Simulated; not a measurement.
# Where S_Cl puts its levels in the gap of AcCl3 (P6_3/m)

Aim: at which Fermi levels does S_Cl in AcCl3 (P6_3/m) change its charge? The model is a cell of 48 host atoms with 1 Cl taken out and 1 S put in.

Program: an electronic-structure code. Level of theory: place-levels on PBEsol runs: charge-transition levels and formation energies with image-charge correction and potential alignment at the atomic sites. Results are calculated unless marked as measured.

## (1) Starting point

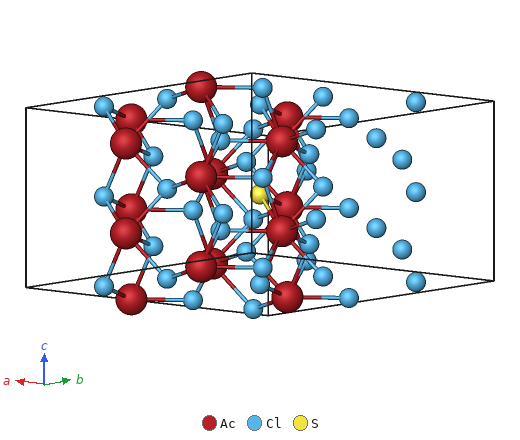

The starting structure, seen from a free direction (actinium red, chlorine blue, sulfur yellow). Bonds to atoms that aren't drawn are left out. Some periodic images of atoms are drawn too.

The cell holds 48 atoms: 12 Ac, 35 Cl and 1 S. Its edges and angles: a = 13.170 Å, b = 13.170 Å, c = 8.994 Å, α = 90.0°, β = 90.0°, γ = 120.0°. It derives from AcCl3 (space group P6_3/m). Nearest the centre at fractional (0.594, 0.492, 0.625): S47 at 0.00 Å, Ac29 at 3.00 Å, Ac27 at 3.01 Å, Ac3 at 3.01 Å, Cl44 at 3.44 Å, Cl20 at 3.44 Å, Cl36 at 3.47 Å, Cl38 at 3.47 Å.

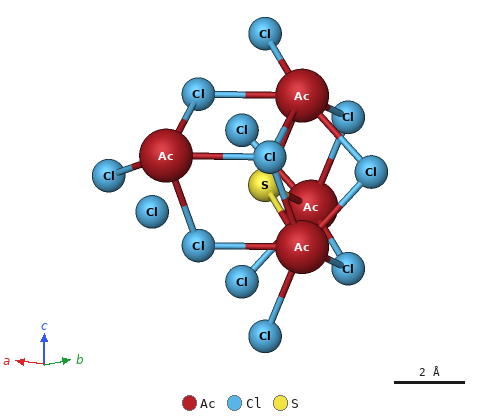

The atoms within 5 Å of the centre. Bonds to atoms that aren't drawn are left out.

Coordinates:

```xyz
48
Lattice="11.4055 6.5849 0.0000 -11.4055 6.5849 0.0000 0.0000 0.0000 8.9940" Properties=species:S:1:pos:R:3 pbc="T T T"
Ac   -3.8018    2.1950    3.3728
Ac    3.8018    2.1950    3.3728
Ac    0.0000    8.7799    3.3728
Ac   -7.6036    4.3900    1.1243
Ac    0.0000    4.3900    1.1243
Ac    7.6036    4.3900    1.1243
Cl   -5.6104    4.5883    3.3728
Cl    1.9933    4.5883    3.3728
Cl   -1.8085   11.1733    3.3728
Cl   -2.9770    4.0204    1.1243
Cl    4.6267    4.0204    1.1243
Cl    0.8248   10.6054    1.1243
Cl    1.8085    1.9966    1.1243
Cl   -1.9933    8.5816    1.1243
Cl    5.6104    8.5816    1.1243
Cl   -0.8248    2.5645    3.3728
Cl   -4.6267    9.1495    3.3728
Cl    2.9770    9.1495    3.3728
Cl   -8.7721    6.0170    3.3728
Cl   -1.1684    6.0170    3.3728
Cl    6.4352    6.0170    3.3728
Cl   -6.4352    7.1529    1.1243
Cl    1.1684    7.1529    1.1243
Cl    8.7721    7.1529    1.1243
Ac   -3.8018    2.1950    7.8698
Ac    3.8018    2.1950    7.8698
Ac    0.0000    8.7799    7.8698
Ac   -7.6036    4.3900    5.6213
Ac    0.0000    4.3900    5.6213
Ac    7.6036    4.3900    5.6213
Cl   -5.6104    4.5883    7.8698
Cl    1.9933    4.5883    7.8698
Cl   -1.8085   11.1733    7.8698
Cl   -2.9770    4.0204    5.6213
Cl    4.6267    4.0204    5.6213
Cl    0.8248   10.6054    5.6213
Cl    1.8085    1.9966    5.6213
Cl   -1.9933    8.5816    5.6213
Cl    5.6104    8.5816    5.6213
Cl   -0.8248    2.5645    7.8698
Cl   -4.6267    9.1495    7.8698
Cl    2.9770    9.1495    7.8698
Cl   -8.7721    6.0170    7.8698
Cl   -1.1684    6.0170    7.8698
Cl    6.4352    6.0170    7.8698
Cl   -6.4352    7.1529    5.6213
S     1.1684    7.1529    5.6213
Cl    8.7721    7.1529    5.6213
```

Screening for the image-charge correction: ε∞ = (3.43, 3.43, 3.72), ε0 = (7.27, 7.27, 9.66), from a response run on this crystal (DFPT, PBEsol) at that run's own cell.

The cell's shortest repeat is 9.0 Å.

## (2) What was run first

Levels follow from differences of total energies between charge states, each relaxed by itself.

Random displacements of about 0.03 Å break the site symmetry at the start, so that the relaxation can reach a distorted minimum if there is one. Forces are taken at the zone centre alone. The cell holds 1 electron more than the neutral one, with a uniform background that keeps it neutral on the whole.

The sampling was tested on the host first: at the k-points planned (1x1x1 Gamma-centred) its energy lies 0.002 eV an atom from the dense-mesh value, under the bound of 0.02 eV set for this test; that bounds the host's error, not the defect's.

One state's input; the others differ in charge, spin, start and seed, and in occupations where the table says so.

File qm1.relax/input.yaml:

```yaml
crystal:
  lattice:
    - [11.40546705, 6.58494953, 0.0]
    - [-11.4054671, 6.58494944, 0.0]
    - [0.0, 0.0, 4.49702315]
  atoms:
    - { symbol: Ac, position: [0.0, 0.33333333, 0.75] }
    - { symbol: Ac, position: [0.33333333, 0.0, 0.75] }
    - { symbol: Ac, position: [0.66666667, 0.66666667, 0.75] }
    - { symbol: Ac, position: [0.0, 0.66666667, 0.25] }
    - { symbol: Ac, position: [0.33333333, 0.33333333, 0.25] }
    - { symbol: Ac, position: [0.66666667, 0.0, 0.25] }
    - { symbol: Cl, position: [0.10244526, 0.59434648, 0.75] }
    - { symbol: Cl, position: [0.43577859, 0.26101315, 0.75] }
    - { symbol: Cl, position: [0.76911192, 0.92767981, 0.75] }
    - { symbol: Cl, position: [0.17476544, 0.43577859, 0.25] }
    - { symbol: Cl, position: [0.50809878, 0.10244526, 0.25] }
    - { symbol: Cl, position: [0.84143211, 0.76911192, 0.25] }
    - { symbol: Cl, position: [0.23088808, 0.07232019, 0.25] }
    - { symbol: Cl, position: [0.56422141, 0.73898685, 0.25] }
    - { symbol: Cl, position: [0.89755474, 0.40565352, 0.25] }
    - { symbol: Cl, position: [0.15856789, 0.23088808, 0.75] }
    - { symbol: Cl, position: [0.49190122, 0.89755474, 0.75] }
    - { symbol: Cl, position: [0.82523456, 0.56422141, 0.75] }
    - { symbol: Cl, position: [0.07232019, 0.84143211, 0.75] }
    - { symbol: Cl, position: [0.40565352, 0.50809878, 0.75] }
    - { symbol: Cl, position: [0.73898685, 0.17476544, 0.75] }
    - { symbol: Cl, position: [0.26101315, 0.82523456, 0.25] }
    - { symbol: Cl, position: [0.59434648, 0.49190122, 0.25] }
    - { symbol: Cl, position: [0.92767981, 0.15856789, 0.25] }
  supercell: [1, 1, 2]
  defects: [{ substitution: { at: 46, symbol: S } }]
total_charge: -1
basis:
  ecutwfc: 420
  xc_grid: 2
hamiltonian:
  xc: pbesol
kpoints:
  mp_grid: { grid: [1, 1, 1] }
scf:
  occupations: { method: fixed }
  max_iter: 60
output:
  forces: true
  charged_corrections: { epsilon: [3.43, 3.43, 3.72], static_epsilon: [7.27, 7.27, 9.66] }
relax:
  f_tol: 0.02
  max_steps: 80
  random_displacement: { amplitude: 0.03, seed: 8415 }
checkpoint:
  write: "../qm1.relax.run"
  compress: false
  write_wavefunctions: true
  write_every: 100000
```

Run with:

```
> dft run input.yaml --threads 4 --pin off --max-ram 7536MiB --backend cpu --events-out ev --progress --plain --runs-dir out
```

The run of this state that the levels use, under PBEsol:

File qm1.point/input.yaml:

```yaml
crystal:
  checkpoint: "../qm1.relax.run"
  host: checkpoint
total_charge: -1
basis:
  ecutwfc: 420
  xc_grid: 2
hamiltonian:
  xc: pbesol
kpoints:
  mp_grid: { grid: [1, 1, 1] }
scf:
  occupations: { method: fixed }
  max_iter: 60
output:
  forces: true
  eigenvalues: true
  charged_corrections:
    epsilon: [3.43, 3.43, 3.72]
    static_epsilon: [7.27, 7.27, 9.66]
    defect_position: [0.594346, 0.491901, 0.625]
  eigenstates: { localisation: true }
  populations: true
  band_densities: [{ bands: [v1, v1] }, { bands: [c1, c1] }]
  write_density: true
  write_potential: true
  volumetric_format: npy
checkpoint:
  read: "../qm1.relax.run"
  write: "../qm1.point.run"
  compress: false
  write_wavefunctions: false
  write_every: 100000
```

Relaxations under PBEsol at the zone centre alone; times on 4 threads of Arm Neoverse V1, shared host:

| charge | moment (μB) | occupations | outcome | steps | largest displacement against the far atoms (Å) | time |
| --- | --- | --- | --- | --- | --- | --- |
| −1 | 0 | fixed | converged | 5 | 0.17 | 75 s |
| 0 | 1 | fixed | converged | 5 | 0.16 | 2.2 min |

Single points under PBEsol at the zone centre alone; times on 4 threads of Arm Neoverse V1, shared host:

| charge | moment (μB) | occupations | outcome | time |
| --- | --- | --- | --- | --- |
| −1 | 0 | fixed | converged | 14 s |
| 0 | 1 | fixed | converged | 32 s |

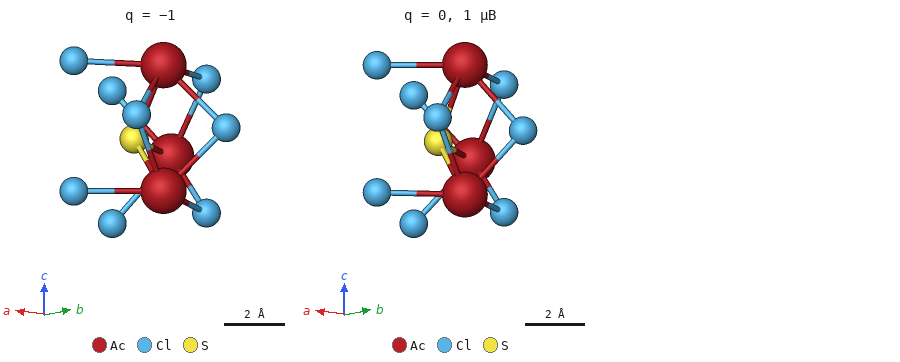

The structures near the centre after relaxation with PBEsol, by charge.

Distances (Å) from S47 to the nearest atoms after relaxation with PBEsol:

| charge | moment (μB) | 1. | 2. | 3. | 4. | 5. | 6. |
| --- | --- | --- | --- | --- | --- | --- | --- |
| −1 | 0 | Ac 2.84 | Ac 2.87 | Ac 2.87 | Cl 3.49 | Cl 3.51 | Cl 3.52 |
| 0 | 1 | Ac 2.99 | Ac 2.99 | Ac 3.01 | Cl 3.29 | Cl 3.32 | Cl 3.32 |

## (3) Placing the levels, PBEsol

A charged cell interacts with its images and the background, and its potential has another zero than the host's. place-levels removes the first by a point-charge model, screened by the static dielectric constant since the ions have relaxed around the charge, and the second by comparing potentials at atoms far from the defect.

The host is a run of the defect-free crystal in the same cutoffs, grids and k-points, so that basis and sampling errors cancel in part in the differences. Its band edges come from a run of the primitive cell that searches the zone for them. The host is run in a cell of 24 atoms on a matching mesh. Chemical potentials are energies per atom of Cl (Cl2 molecule) and S (S12 rings, Pnnm, not the stable S8 form), run with the same functional and cutoff.

File levels.point.yaml:

```yaml
host:
  run: host.point.run
  levels_from: { run: edges.point.run }
states: [qm1.point.run, q0_M1.point.run]
geometry_from:
  qm1.point.run: qm1.relax.run
  q0_M1.point.run: q0_M1.relax.run
  host.point.run: host.relax.run
chemical_potentials:
  Cl:
    energy: -1060.711994
    dataset: "<sha256 of the dataset>"
  S:
    energy: -884.879081
    dataset: "<sha256 of the dataset>"
epsilon: [3.43, 3.43, 3.72]
static_epsilon: [7.27, 7.27, 9.66]
vertical:
  - { from: qm1.point.run, to: qm1.point_neutral.run }
```

Run with:

```
> dft place-levels levels.point.yaml -- --threads 4 --pin off --max-ram 7536MiB
```

Numbers of over 12 decimals in the logs are rounded to 6 here.

The log of the run:

```text
[... repeated set-up lines and file paths are left out, and long positions are rounded to six places ...]
(0/-1) 1.557 eV above the valence edge, 3.386 eV under the conduction edge
formation energy of charge 0: +3.048 eV with the Fermi level at the valence edge
formation energy of charge -1: +4.605 eV with the Fermi level at the valence edge
vertical -1 to 0: no energy, since no alignment is typed
  the change from vertical[0].from (qm1.point.run) to vertical[0].to (qm1.point_neutral.run): by its potential at epsilon [3.43, 3.43, 3.72] it stands at 0.580 0.522 0.625, with an rms radius of about 2.3 Å (1.5 1.2 1.1 Å across the planes of the cell's [...]
  edges by pbesol of host.levels_from (edges.point.run), its mesh sampled to repeats of 26.98 Å (the valence edge +0.029 eV and the conduction edge -0.001 eV from those of the host's own run), gap 4.943 eV; the host is sampled to repeats of 8.99 Å
  the defect's cells are sampled to repeats of 8.99 Å, like sampling
  charge 0: +0.000 eV for its dipole among its images, +0.000 omitted
  charge -1: -228424.4093 eV with its correction of +0.177 eV, at epsilon [7.27, 7.27, 9.66], aligned at sites: +0.0403 eV, mean over 36 atomic sites at or beyond 4.50 Å from the defect at [0.5943, 0.4919, 0.6250], with +0.006293 for the charge's moments and [...]
  of states[1] (q0_M1.point.run): its only k-point is the zone centre, where a defect's energies can be off by tenths of an eV or more: see "From the zone centre to a mesh" in the quickstart; stability_check_not_made
  of states[0] (qm1.point.run): its only k-point is the zone centre, where a defect's energies can be off by tenths of an eV or more: see "From the zone centre to a mesh" in the quickstart; [...]
  of vertical[0].from (qm1.point.run): its only k-point is the zone centre, where a defect's energies can be off by tenths of an eV or more: see "From the zone centre to a mesh" in the quickstart; [...]
  of vertical[0].to (qm1.point_neutral.run): its only k-point is the zone centre, where a defect's energies can be off by tenths of an eV or more: see "From the zone centre to a mesh" in the quickstart; [...]
```

The job ended after 0.22 s (4 threads of Arm Neoverse V1, shared host).

Under PBEsol the gap is 4.94 eV, (0/−1) 1.56 eV.

Levels between the charges placed, in eV above the valence top:

|  | gap (eV) | (0/−1) |
| --- | --- | --- |
| PBEsol | 4.94 | 1.56 |

Corrections by state:

| charge | moment (μB) | image terms and alignment (eV) | band filling (eV) | ε used | over the lowest of its charge, as the program ranks them, band filling apart (eV) |
| --- | --- | --- | --- | --- | --- |
| 0 | 1.0 | 0.000 | - | - | 0.000 |
| −1 | 0.0 | 0.177 | - | principal values (7.27, 7.27, 9.66) | 0.000 |

The charged structures listed were also run neutral, and place-levels reads from each pair, by the potential or the spins, how wide the charge is by which they differ; that can be the carrier of either run.

| charge | rms radius (Å) | spread where it is widest against the cell (Å) | wide from (Å) | reading |
| --- | --- | --- | --- | --- |
| −1 | 2.3 | 1.51 | 1.98 | narrow |

The neutral runs of these pairs need not share the spin of the lowest neutral state, and very wide values only mean spread over the cell.

From the program's caveats on the states, each cut to its opening words:

- charge 0 (1 μB), −1: its only k-point is the zone centre, where a defect's energies can be off by tenths of an eV or more
- charge 0 (1 μB): flagged: stability check not made
- charge −1: its displacements don't fall off away from the defect: farther atoms stand 0.02 Å off the host's places

The host's formation energy from the elements is -2.584 eV per atom; it sets how far the chemical potentials can move.

Limit set by the element alone; other compounds of these elements are not counted. Chemical potentials from the elements' reference states: Ac 0.00 eV, Cl -3.44 eV, S 0.00 eV. Formation energies (Ac-rich), with the Fermi level at the valence top and at the conduction bottom (gap 4.94 eV):

| charge | at valence top (eV) | at conduction bottom (eV) | correction included (eV) |
| --- | --- | --- | --- |
| 0 | -0.40 | -0.40 | 0.00 |
| −1 | 1.16 | -3.78 | 0.18 |

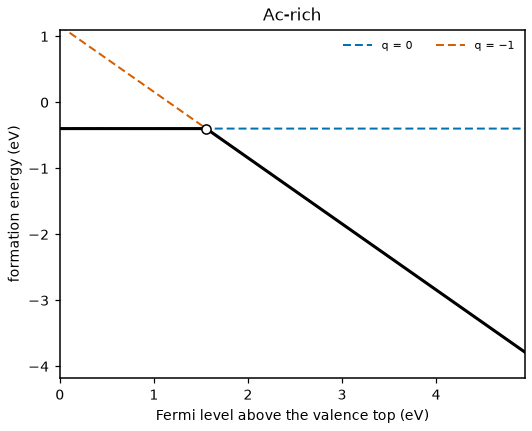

Formation energy against Fermi level; the thick line follows the lowest charge state and circles mark the transition levels.

Limit set by the element alone; other compounds of these elements are not counted. Chemical potentials from the elements' reference states: Cl 0.00 eV, Ac -10.33 eV, S 0.00 eV. Formation energies (Cl-rich), with the Fermi level at the valence top and at the conduction bottom (gap 4.94 eV):

| charge | at valence top (eV) | at conduction bottom (eV) | correction included (eV) |
| --- | --- | --- | --- |
| 0 | 3.05 | 3.05 | 0.00 |
| −1 | 4.60 | -0.34 | 0.18 |

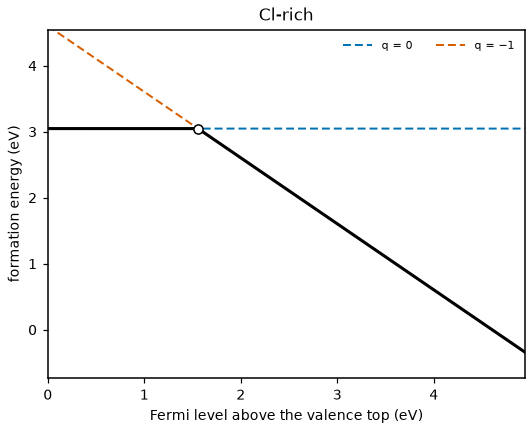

Formation energy against Fermi level; the thick line follows the lowest charge state and circles mark the transition levels.

Charge transition levels, in eV, zero at the valence-band top of the host:

|  | conduction bottom | valence top |
| --- | --- | --- |
| S_Cl | 4.94 | 0.00 |

|  | level | energy (eV) |
| --- | --- | --- |
| S_Cl | (0/−1) | 1.56 |

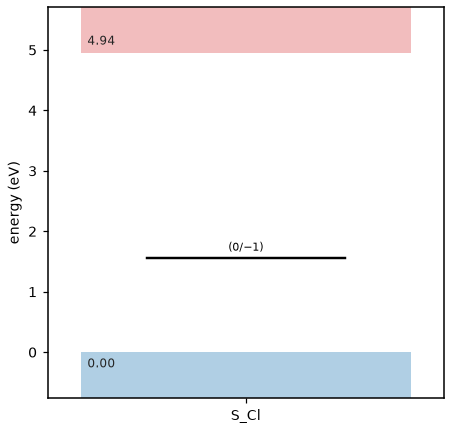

Charge transition levels. Shaded: valence and conduction bands.

## (4) place-levels, r2SCAN

r2SCAN on the same structure is run to see how far the result rests on the functional, though not on the errors that semilocal functionals share.

File qm1.r2scan/input.yaml:

```yaml
crystal:
  checkpoint: "../qm1.relax.run"
  host: checkpoint
total_charge: -1
basis:
  ecutwfc: 500
  xc_grid: 2
hamiltonian:
  xc: r2scan
kpoints:
  mp_grid: { grid: [1, 1, 1] }
scf:
  occupations: { method: fermi_dirac, width: 0.01 }
  max_iter: 60
output:
  forces: true
  eigenvalues: true
  charged_corrections:
    epsilon: [3.43, 3.43, 3.72]
    static_epsilon: [7.27, 7.27, 9.66]
    defect_position: [0.594346, 0.491901, 0.625]
checkpoint:
  write: "../qm1.r2scan.run"
  compress: false
  write_wavefunctions: false
  write_every: 100000
```

It took 47 s on 4 threads; peak memory 3.5 GiB.

File levels.r2scan.yaml:

```yaml
host:
  run: host.r2scan.run
  levels_from: { run: edges.r2scan.run }
states: [qm1.r2scan.run, q0_M1.r2scan.run]
geometry_from:
  qm1.r2scan.run: qm1.relax.run
  q0_M1.r2scan.run: q0_M1.relax.run
  host.r2scan.run: host.relax.run
chemical_potentials:
  Cl:
    energy: -1083.517615
    dataset: "<sha256 of the dataset>"
  S:
    energy: -905.805179
    dataset: "<sha256 of the dataset>"
```

Run with:

```
> dft place-levels levels.r2scan.yaml -- --threads 4 --pin off --max-ram 7536MiB
```

The log of the run:

```text
(0/-1) 1.928 eV above the valence edge, 3.691 eV under the conduction edge
formation energy of charge 0: +3.088 eV with the Fermi level at the valence edge
formation energy of charge -1: +5.016 eV with the Fermi level at the valence edge
  edges by r2scan of host.levels_from (edges.r2scan.run), its mesh sampled to repeats of 26.98 Å (the valence edge +0.037 eV and the conduction edge -0.000 eV from those of the host's own run), gap 5.619 eV; the host is sampled to repeats of 8.99 Å
[... the lines on each state left out ...]
```

Elapsed: 0.18 s, on 4 threads.

Under r2SCAN the gap is 5.62 eV, (0/−1) 1.93 eV; the stage before (PBEsol) gave a gap of 4.94 eV and levels within 0.37 eV of these.

## (5) Cost and result

Levels between neighbouring charges, in eV above each run's own valence top:

|  | gap (eV) | (0/−1) | CPU time a state at this stage (restarts are quicker than cold starts) |
| --- | --- | --- | --- |
| PBEsol, zone centre alone | 4.94 | 1.56 | 85 s |
| r2SCAN on PBEsol structures, zone centre alone | 5.62 | 1.93 | 5.7 min |

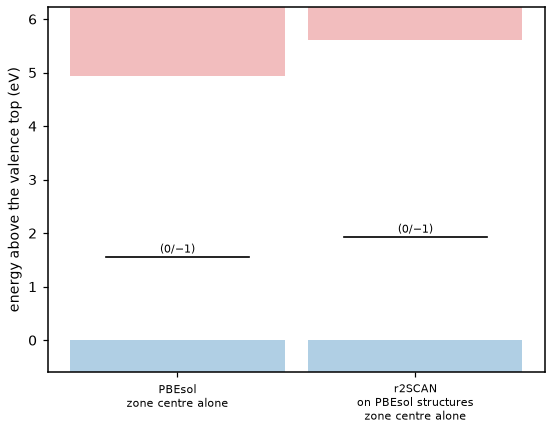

Levels between stable charges at each rung, each against its own band edges (shaded).

## (6) Outcome

| Item | Value |
| --- | --- |
| gap of the host | 4.94 eV (PBEsol) |
| level (0/minus 1) | 1.56 eV above the valence top |
| lowest of the charges placed, just above the valence top (0.02 eV) | 0 |
| lowest of the charges placed, just below the conduction bottom (0.02 eV) | −1 |
| lowest formation energy at mid-gap of the charges run, Ac-rich | -1.31 eV |
| lowest formation energy at mid-gap of the charges run, Cl-rich | 2.13 eV |

What this shows: Of the charges placed (−1 and 0), the lowest changes at 1.56 eV (0/−1) above the valence top, in a gap of 4.94 eV. Charges above 0 and below −1 were not placed, so these runs say nothing of levels that involve them. States placed: 0 at 1 μB; −1 at 0 μB. Other spin states or structures, where not listed, weren't placed. S is taken at its element; compounds, which aren't counted here, bound the chemical potentials and would shift these formation energies. The lowest formation energy (Ac-rich) is negative across the gap, so the defect would form by itself: these chemical potentials lie beyond what competing compounds allow, or the host is unstable against it. Keep in mind: sampling at the zone centre alone can move energies of charged and open-shell states by tenths of an eV or more in cells of this size; the images are only 9.0 Å apart; PBEsol makes the gap too small and tends to spread out bound carriers; where a gas molecule sets a chemical potential or the host's formation energy, its binding is uncorrected; spin–orbit coupling, which can matter with heavy atoms, is left out.

[Logs are printed without paths, hosts, clocks, repeated set-up lines and the standing remarks that a program may print on its own settings, such as how far it seeks lower states.]

[Hosts, paths, dates, database ids (printed as entryN), source tags and the programs' standing remarks are cut or masked in the printed files.]

[Where a table of states has a column of steps, it counts the stored structures, which are thinned; the runs took as many ionic steps or more.]

[A defect's name tells the site on which it was built; relaxed atoms can leave that site.]

[For some hosts the program warned that the k-mesh of the response run may be too coarse for force constants and the static dielectric constant; such warnings are not shown here.]
